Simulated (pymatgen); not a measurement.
# Which structure gives this powder pattern?

A compound of copper and iodine in the ratio 1 : 1, with a density of 5.68 g/cm³, gives this powder pattern with Mo Kα radiation (0.7107 Å). What is its structure?

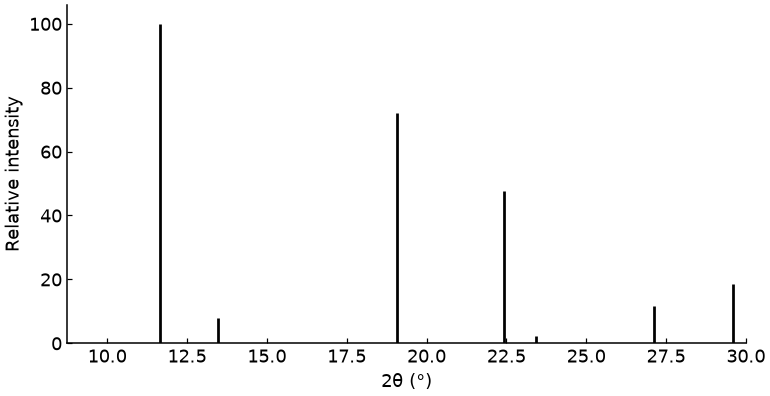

## Solution

1. With Mo Kα radiation (0.7107 Å) the first seven lines stand at 2θ = 11.65°, 13.46°, 19.09°, 22.42°, 23.43°, 27.12° and 29.61°. Their sin² θ stand to each other as 3, 4, 8, 11, 12, 16 and 19, sums of three squares. Only lines with all indices odd or all even occur, so the lattice is face-centred cubic, with a = 6.064 Å.
2. A formula unit weighs 190.5 g/mol. With the density of 5.68 g/cm³ the cell holds ρa³N_A/M = 4.00 of them, so four.
3. Four copper atoms on a face-centred lattice leave two likely places for the four iodine atoms: halfway along the edges (rock salt) or at a quarter of the cell's diagonals (zinc blende). In rock salt the two kinds scatter in phase for (200) and in opposite phase for (111); in zinc blende it is (200) that they weaken. Counting electrons, (200) should have about 6.5 times the intensity of (111) in rock salt and 0.09 times in zinc blende. The pattern shows 0.08, so it is zinc blende.

CuI has the zinc blende structure, space group F4̄3m, a = 6.063 Å. Each atom has four neighbours of the other kind at √3a/4 = 2.63 Å. (The pattern is a simulation.)

The run (pymatgen, X-ray powder pattern, CuI) took 1.5 s on 1 thread of Arm Neoverse V1, shared host.
